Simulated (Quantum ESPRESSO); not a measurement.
## ZnSe (Stilleite): potentials for phonons

Wanted: the same phonon run on ZnSe (Stilleite) at several levels.

Main program and level: Quantum ESPRESSO 7.5; DFT LDA, scalar-relativistic, plane waves, JTH PAW pseudopotentials.

The experiments to compare with:

For ZnSe, zincblende (pure ZnSe, earlier work), “Phonon-based partition of (ZnSe-like) semiconductor mixed crystals on approach to their pressure-induced structural transition” (2020, arxiv:2008.07187) quotes earlier work: Raman mode (TO) about 207 cm⁻¹ [Literature Raman frequency quoted as a normalising parameter in the cross-section model].

Report form: the programs' logs are mostly left out.

### Step 1. The starting structure

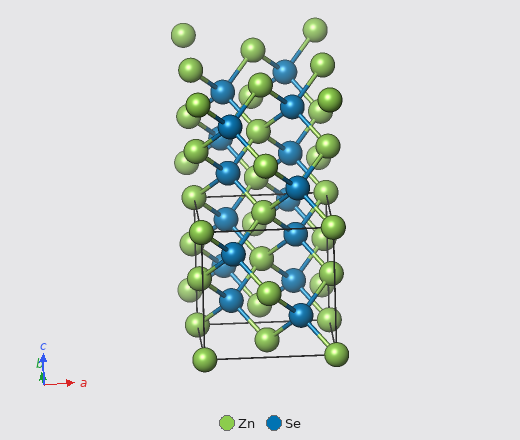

Start, viewed slightly off an axis; zinc green, selenium blue. 1×2×2 cells are drawn. This picture shows the conventional cell, with its axes. Bonds to atoms that aren't drawn are left out. Some periodic images of atoms are drawn too.

### Step 2. A first look

A cheap run with smearing and empty bands tells whether the crystal has a gap, which decides between fixed occupations and smearing later on.

The input, probe.in:

```
 &control
    calculation='scf',
    prefix='x',
    outdir='./tmp',
    pseudo_dir='./pseudo',
    tprnfor=.true.,
    tstress=.true.,
    verbosity='high',
 /
 &system
    ibrav=0,
    nat=2,
    ntyp=2,
    ecutwfc=50.0,
    ecutrho=250.0,
    occupations='smearing',
    smearing='gaussian',
    degauss=0.01,
 /
 &electrons
    conv_thr=1.0d-07,
    mixing_beta=0.7,
    electron_maxstep=100,
 /
ATOMIC_SPECIES
 Zn     65.3800  Zn.upf
 Se     78.9710  Se.upf
CELL_PARAMETERS angstrom
     0.000000000    2.833800000    2.833800000
     2.833800000    0.000000000    2.833800000
     2.833800000    2.833800000    0.000000000
ATOMIC_POSITIONS crystal
 Zn     0.000000000   0.000000000   0.000000000
 Se     0.250000000   0.250000000   0.250000000
K_POINTS automatic
 6 6 6 0 0 0
```

Run with:

```sh
> OMP_NUM_THREADS=1 mpirun -n 4 pw.x -nk 4 -in probe.in > probe.out
```

Elapsed: 3.7 s, on 4 MPI ranks of Arm Neoverse V1, shared host.

This step gave:

```
volume per atom   : 22.76 Å³
pressure          : -2.54 GPa
gap on the k-mesh : 1.032 eV
```

A gap of 1.0 eV opens on this mesh, so the crystal is taken as an insulator; the start stands at -2.5 GPa.

### Step 3. Relaxation

The relaxation runs at a cutoff a fifth above that of the response, since stress converges more slowly with the basis than frequencies do. Forces and stress are brought to rest with tight thresholds.

The input, relax.in:

```
 &control
    calculation='vc-relax',
    prefix='x',
    outdir='./tmp',
    pseudo_dir='./pseudo',
    tprnfor=.true.,
    tstress=.true.,
    forc_conv_thr=2.0d-05,
    etot_conv_thr=1.0d-07,
    nstep=40,
 /
 &system
    ibrav=0,
    nat=2,
    ntyp=2,
    ecutwfc=60,
    ecutrho=300.0,
    occupations='fixed',
    nbnd=11,
 /
 &electrons
    conv_thr=1.0d-11,
    mixing_beta=0.7,
    electron_maxstep=100,
 /
 &ions
 /
 &cell
    press_conv_thr=0.2,
 /
ATOMIC_SPECIES
 Zn     65.3800  Zn.upf
 Se     78.9710  Se.upf
CELL_PARAMETERS angstrom
     0.000000000    2.833800000    2.833800000
     2.833800000    0.000000000    2.833800000
     2.833800000    2.833800000    0.000000000
ATOMIC_POSITIONS crystal
 Zn     0.000000000   0.000000000   0.000000000
 Se     0.250000000   0.250000000   0.250000000
K_POINTS automatic
 8 8 8 0 0 0
```

Run with:

```sh
> OMP_NUM_THREADS=1 mpirun -n 4 pw.x -nk 4 -in relax.in > relax.out
```

It took 77 s on 4 MPI ranks; 5.1 min of CPU time.

Step by step:

```tsv
step	energy less that of the first step (eV)	largest force (eV/Å)	pressure (GPa)	volume (Å³)
1	0.0000	0.0000	-3.46	45.51
2	-0.0147	0.0000	-2.43	44.71
3	-0.0264	0.0000	-0.69	43.53
4	-0.0273	0.0000	0.05	43.08
5	-0.0273	0.0000	0.00	43.11
6	-0.0273	0.0000	0.00	43.11
7	-0.0266	0.0000	0.00	43.11
```

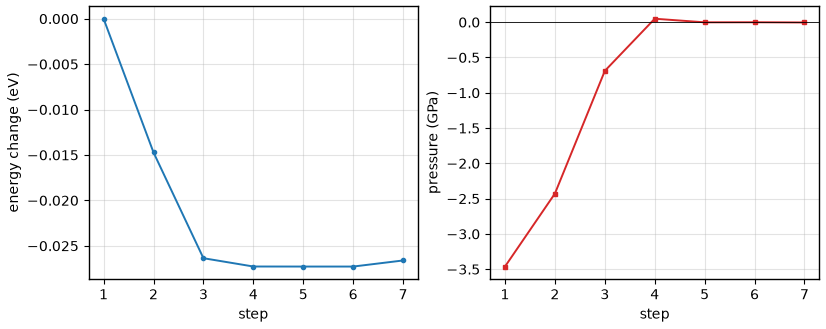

Energy and pressure along the relaxation.

```tsv
conventional cell, symmetrised	before	after	change
a (Å)	5.668	5.566	-1.8 %
b (Å)	5.668	5.566	-1.8 %
c (Å)	5.668	5.566	-1.8 %
volume (Å³/atom)	22.76	21.56	-5.3 %
```

The relaxed structure:

```
Zn Se
1.0
     0.00000    2.78307    2.78307
     2.78307    0.00000    2.78307
     2.78307    2.78307    0.00000
Zn Se
1 1
Direct
  0.00000 0.00000 0.00000
  0.25000 0.25000 0.25000
```

The last row of the table of steps is pw.x's closing run on a basis chosen anew for the final cell, so its energy can jump.

This step gave:

- volume per atom: 21.56 Å³
- pressure: -0.004 GPa
- gap on the k-mesh: 1.256 eV

The volume changes by -5.3 % from the cell with which this run began.

### Step 4. Ground state

The response is built on this ground state, so it is converged far tighter than an energy would need. With a gap, occupations are fixed, which also allows the response to an electric field.

The input, scf.in:

```
 &control
    calculation='scf',
    prefix='x',
    outdir='./tmp',
    pseudo_dir='./pseudo',
    tprnfor=.true.,
    tstress=.true.,
 /
 &system
    ibrav=0,
    nat=2,
    ntyp=2,
    ecutwfc=50.0,
    ecutrho=250.0,
    occupations='fixed',
    nbnd=11,
 /
 &electrons
    conv_thr=1.0d-12,
    mixing_beta=0.7,
    electron_maxstep=100,
 /
ATOMIC_SPECIES
 Zn     65.3800  Zn.upf
 Se     78.9710  Se.upf
CELL_PARAMETERS angstrom
     0.000000000    2.783066701    2.783066701
     2.783066701    0.000000000    2.783066701
     2.783066701    2.783066701    0.000000000
ATOMIC_POSITIONS crystal
 Zn     0.000000000   0.000000000   0.000000000
 Se     0.250000000   0.250000000   0.250000000
K_POINTS automatic
 8 8 8 0 0 0
```

Run with:

```sh
> OMP_NUM_THREADS=1 mpirun -n 4 pw.x -nk 4 -in scf.in > scf.out
```

The job ended after 6.8 s (4 MPI ranks; 27 s of CPU time).

Numbers from this step:

- pressure: 0.034 GPa

The cell stands at 0.034 GPa, close enough for phonons.

### Step 5. Linear response at Γ

At q = 0 one unit cell holds all displacements; symmetry groups them into irreducible representations that are solved one by one. The response to a field gives ε∞ and the Born charges, which polar modes need.

The input, ph.in:

```
phonons
 &inputph
    prefix='x',
    outdir='./tmp',
    fildyn='g.dyn',
    tr2_ph=1.0d-18,
    epsil=.true.,
 /
0.000000000000 0.000000000000 0.000000000000
```

Run with:

```sh
> OMP_NUM_THREADS=1 mpirun -n 4 ph.x -nk 4 -in ph.in > ph.out
```

Wall time 98 s (4 MPI ranks); 6.5 min of CPU time.

This step gave:

| Property | Result |
| --- | --- |
| miss of the charge sum rule | 0.04813 e |
| largest acoustic frequency at the zone centre before the sum rule | 3.47 cm⁻¹ |
| highest optical zone-centre mode (no LO-TO term) | 219.2 cm⁻¹ |
| lowest optical zone-centre mode | 219.2 cm⁻¹ |
| mean high-frequency dielectric constant | 8.144 |
| largest Born charge in size (third of the trace) | 2.035 e |

Born charge (rows field, columns displacement), before the sum rule (e), principal values of the symmetric part by kind of site:

```tsv
atom	atoms with these values	low	middle	high	mean
Zn1	1	1.99	1.99	1.99	1.99
Se2	1	-2.04	-2.04	-2.04	-2.04
```

In full for Se2:

```
-2.04  0.00  0.00
 0.00 -2.04  0.00
 0.00  0.00 -2.04
```

High-frequency dielectric tensor:

```
8.14 0.00 0.00
0.00 8.14 0.00
0.00 0.00 8.14
```

The acoustic modes at Γ come out as far as 3.5 cm⁻¹ from zero, where they should vanish, a small numerical error; the Born charges miss their sum rule by 0.048 e, which is fair.

### Step 6. Zone-centre analysis

A rigid shift of the crystal must cost nothing, but grids and finite bases break this; the acoustic sum rule is imposed before the matrix is diagonalised again. With Born charges the intensities follow, and the static dielectric tensor.

The input, dynmat.in:

```
 &input
    fildyn='g.dyn',
    asr='simple',
    fileig='dynmat.eig',
    lperm=.true.,
 /
```

Run with:

```sh
> dynmat.x -in dynmat.in > dynmat.out
```

Wall time 0.45 s (1 thread).

Read from the output:

- mean static dielectric constant: 10.83

Unit eigenvectors of the mass-weighted matrix after the sum rule; no LO-TO term. Modes at Γ, with each element's share of the kinetic energy:

```tsv
mode	frequency (cm⁻¹)	symmetry	Zn %	Se %
1	0.0	acoustic	45	55
2	0.0	acoustic	45	55
3	0.0	acoustic	45	55
4	219.2	T2	55	45
5	219.2	T2	55	45
6	219.2	T2	55	45
```

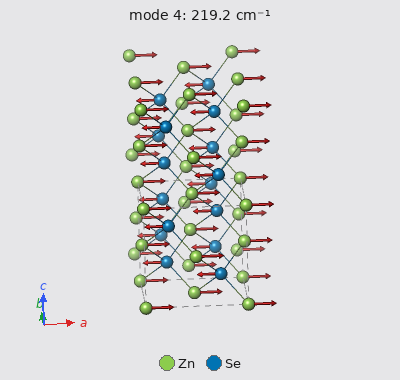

Displacement patterns of mode 4 at Γ; arrows are exaggerated. Bonds to atoms that aren't drawn are left out. 1×2×2 conventional cells are drawn. Some periodic images of atoms are drawn too.

Degenerate modes summed, no LO-TO term. Infrared lines, with heights relative to the strongest:

```tsv
position (cm⁻¹)	lines merged	label	IR intensity, relative
219	3	T2	100
```

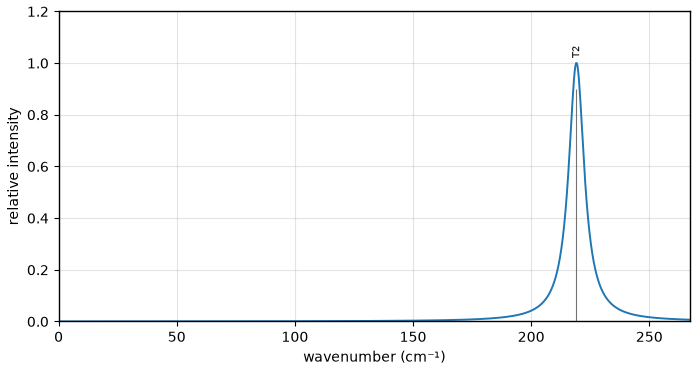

The infrared spectrum, broadened with Lorentzians of width 8 cm⁻¹; bars mark the lines.

Static dielectric tensor (ions relaxed, fixed cell):

```
10.83  0.00  0.00
 0.00 10.83  0.00
 0.00  0.00 10.83
```

The rule moves no optical mode by more than 0.1 cm⁻¹.

### Step 7. The LO-TO splitting (1 0 0)

A longitudinal polar mode sets up a macroscopic field that stiffens it; the term hangs on the direction from which q goes to zero.

The input, dynmat.in:

```
 &input
    fildyn='g.dyn',
    asr='simple',
    fileig='dynmat.eig',
    q(1)=1.0,
    q(2)=0.0,
    q(3)=0.0,
 /
```

Run with:

```sh
> dynmat.x -in dynmat.in > dynmat.out
```

Run time: 0.45 s. Hardware: 1 thread.

This step gave:

```
highest mode moved by the LO-TO term : 252.7 cm⁻¹
```

Zone-centre frequencies as printed; negative means imaginary. Modes:

```tsv
mode	frequency (cm⁻¹)
1	0
2	0
3	0
4	219.2
5	219.2
6	252.7
```

The field moves one mode, from 219 to 253 cm⁻¹; the others stay.

### Step 8. Relaxation, LDA, GBRV ultrasoft

Each level has its own equilibrium cell, and frequencies belong to that cell.

The potential files change with the level, under the same file names as before.

This step: DFT LDA, scalar-relativistic, plane waves, GBRV ultrasoft pseudopotentials (Quantum ESPRESSO 7.5).

relax.in: that of step 3 with these lines changed.

```diff
@@ -15,6 +15,6 @@
     ntyp=2,
-    ecutwfc=60,
-    ecutrho=300.0,
+    ecutwfc=54,
+    ecutrho=324.0,
     occupations='fixed',
-    nbnd=11,
+    nbnd=15,
  /
@@ -34,5 +34,5 @@
 CELL_PARAMETERS angstrom
-     0.000000000    2.833800000    2.833800000
-     2.833800000    0.000000000    2.833800000
-     2.833800000    2.833800000    0.000000000
+     0.000000000    2.783066701    2.783066701
+     2.783066701    0.000000000    2.783066701
+     2.783066701    2.783066701    0.000000000
 ATOMIC_POSITIONS crystal
```

Run with:

```sh
> OMP_NUM_THREADS=1 mpirun -n 4 pw.x -nk 4 -in relax.in > relax.out
```

Elapsed: 27 s, on 4 MPI ranks; 1.8 min of CPU time.

Little changed from the start: no atom moved by 0.005 Å and no cell edge by 0.1 %.

This step gave:

```
volume per atom   : 21.59 Å³
pressure          : 0.002 GPa
gap on the k-mesh : 1.239 eV
```

### Step 9. Ground state, LDA, GBRV ultrasoft

scf.in: that of step 4 with these lines changed.

```diff
@@ -12,6 +12,6 @@
     ntyp=2,
-    ecutwfc=50.0,
-    ecutrho=250.0,
+    ecutwfc=45.0,
+    ecutrho=270.0,
     occupations='fixed',
-    nbnd=11,
+    nbnd=15,
  /
@@ -26,5 +26,5 @@
 CELL_PARAMETERS angstrom
-     0.000000000    2.783066701    2.783066701
-     2.783066701    0.000000000    2.783066701
-     2.783066701    2.783066701    0.000000000
+     0.000000000    2.784399078    2.784399078
+     2.784399078    0.000000000    2.784399078
+     2.784399078    2.784399078    0.000000000
 ATOMIC_POSITIONS crystal
```

Run with:

```sh
> OMP_NUM_THREADS=1 mpirun -n 4 pw.x -nk 4 -in scf.in > scf.out
```

Wall time 5.7 s (4 MPI ranks); 22 s of CPU time.

Read from the output:

- pressure: -0.1690 GPa
- gap on the k-mesh: 1.238 eV

### Step 10. Zone-centre response, LDA, GBRV ultrasoft

It starts from a fresh copy of the ground state of step 9.

ph.in is that of step 5.

Run with:

```sh
> OMP_NUM_THREADS=1 mpirun -n 4 ph.x -nk 4 -in ph.in > ph.out
```

The job ended after 1.8 min (4 MPI ranks; 7.4 min of CPU time).

This step gave:

- miss of the charge sum rule: 0.05553 e
- largest acoustic frequency at the zone centre before the sum rule: -8.39 cm⁻¹
- highest optical zone-centre mode (no LO-TO term): 218.5 cm⁻¹
- lowest optical zone-centre mode: 218.5 cm⁻¹
- mean high-frequency dielectric constant: 8.393
- largest Born charge in size (third of the trace): 2.037 e

Born charge (rows field, columns displacement), before the sum rule (e), principal values of the symmetric part by kind of site:

```tsv
atom	atoms with these values	low	middle	high	mean
Zn1	1	1.98	1.98	1.98	1.98
Se2	1	-2.04	-2.04	-2.04	-2.04
```

In full for Zn1:

```
1.98 0.00 0.00
0.00 1.98 0.00
0.00 0.00 1.98
```

The acoustic modes at Γ come out as far as 8.4 cm⁻¹ from zero, where they should vanish, a small numerical error; the Born charges miss their sum rule by 0.056 e, too much: mesh or cutoff is short for the field response.

### Step 11. Zone-centre analysis, LDA, GBRV ultrasoft

The input, dynmat.in:

```
 &input
    fildyn='g.dyn',
    asr='simple',
    fileig='dynmat.eig',
    lperm=.true.,
 /
```

Run with:

```sh
> dynmat.x -in dynmat.in > dynmat.out
```

It took 0.45 s on 1 thread.

Numbers from this step:

```
highest optical zone-centre mode (no LO-TO term) : 218.7 cm⁻¹
lowest optical zone-centre mode                  : 218.7 cm⁻¹
mean static dielectric constant                  : 11.08
```

Unit eigenvectors of the mass-weighted matrix after the sum rule; no LO-TO term. The modes at Γ (shares of kinetic energy by element, %):

```tsv
mode	frequency (cm⁻¹)	symmetry	Zn %	Se %
1	0.0	acoustic	45	55
2	0.0	acoustic	45	55
3	0.0	acoustic	45	55
4	218.7	T2	55	45
5	218.7	T2	55	45
6	218.7	T2	55	45
```

With LDA and GBRV ultrasoft the highest optical mode lies at 219 cm⁻¹, -0.2 % from the first level, in a cell 0.1 % larger.

### Step 12. The LO-TO splitting (0 0 1)

The input, dynmat.in:

```
 &input
    fildyn='g.dyn',
    asr='simple',
    fileig='dynmat.eig',
    q(1)=0.0,
    q(2)=0.0,
    q(3)=1.0,
 /
```

Run with:

```sh
> dynmat.x -in dynmat.in > dynmat.out
```

The job ended after 0.45 s (1 thread).

Numbers from this step:

```yaml
highest_mode_moved_by_the_lo_to_term: 251.3 cm⁻¹
```

Zone-centre frequencies as printed; negative means imaginary. Modes:

```tsv
mode	frequency (cm⁻¹)
1	0
2	0
3	0
4	218.7
5	218.7
6	251.3
```

The field moves one mode, from 219 to 251 cm⁻¹; the others stay.

### Step 13. All levels side by side

Simple sum rule. Levels:

```tsv
functional	potentials	ecutwfc (Ry)	k mesh	volume (Å³/atom)	pressure (GPa)	gap (eV)	optical mode 1 (cm⁻¹)	optical mode 2 (cm⁻¹)	optical mode 3 (cm⁻¹)	mean ε∞	CPU time (s)
LDA	JTH PAW	50	8x8x8	21.56	0.03	1.256	219.2	219.2	219.2	8.144	418.2
LDA	GBRV ultrasoft	45	8x8x8	21.59	-0.17	1.238	218.7	218.7	218.7	8.393	465.4
```

### Step 14. What came out

* space group after relaxation: F-43m
* volume per atom: 21.6 Å³
* gap on the k-mesh: 1.26 eV
* highest optical zone-centre mode (no LO-TO term): 219.2 cm⁻¹
* highest mode moved by the LO-TO term: 252.7 cm⁻¹
* mean high-frequency dielectric constant: 8.14
* largest Born charge in size (third of the trace): 2.04 e
* mean static dielectric constant: 10.8
* imaginary optical modes at the zone centre, first level (no q mesh in this session): none
* highest listed optical mode, LDA with JTH PAW: 219.2 cm⁻¹
* highest listed optical mode, LDA with GBRV ultrasoft: 218.7 cm⁻¹

**Reading.** Counted from their means, the levels span 0.1 % in volume and 0.2 % in the highest listed mode, with one functional throughout. Left out of this account: PBE with JTH PAW, since it is gradient-corrected and no frozen-mode check or second program bears its response out. What is said of the levels holds for those shown. At the LDA level the optical modes of ZnSe (Stilleite) at the zone centre (no LO-TO term) lie at 219 cm⁻¹. Along the directions run, the highest mode that the macroscopic field moves lies at 253 cm⁻¹. Lattice motion raises the mean dielectric constant from 8.144 to 10.83. The Born charge of Se is -2.035 e against a formal charge of -2, close to the ionic value. The Lyddane-Sachs-Teller relation holds: (ωLO/ωTO)² is 1.33 and ε₀/ε∞ is 1.33. These are harmonic frequencies at zero temperature: anharmonic shifts and linewidths and thermal expansion are left out. The LDA runs differ in the fit of the correlation energy, Perdew-Zunger in some and Perdew-Wang in others.

Computed beside measured:

```
             quantity  measured  LDA JTH, Quantum ESPRESSO  LDA GBRV ultrasoft, Quantum ESPRESSO
Raman mode, TO (cm⁻¹)       207               219 (+5.9 %)                          219 (+5.7 %)
```

Measured values from arxiv:2008.07187 (2020).

Verdict: The Raman mode is off by +5.9 % at LDA JTH, Quantum ESPRESSO: fair agreement. The grades are ours: good and fair within 3 and 7 % for the Raman mode. Zero-point motion and thermal expansion are not in the computed Raman mode.

[Host names and launcher messages were left out of these logs when they were recorded.]

[Logs are printed without paths, hosts, clocks, repeated set-up lines and the standing remarks that a program may print on its own settings, such as how far it seeks lower states.]

[Hosts, paths, dates, database ids (printed as entryN), source tags and the programs' standing remarks are cut or masked in the printed files.]
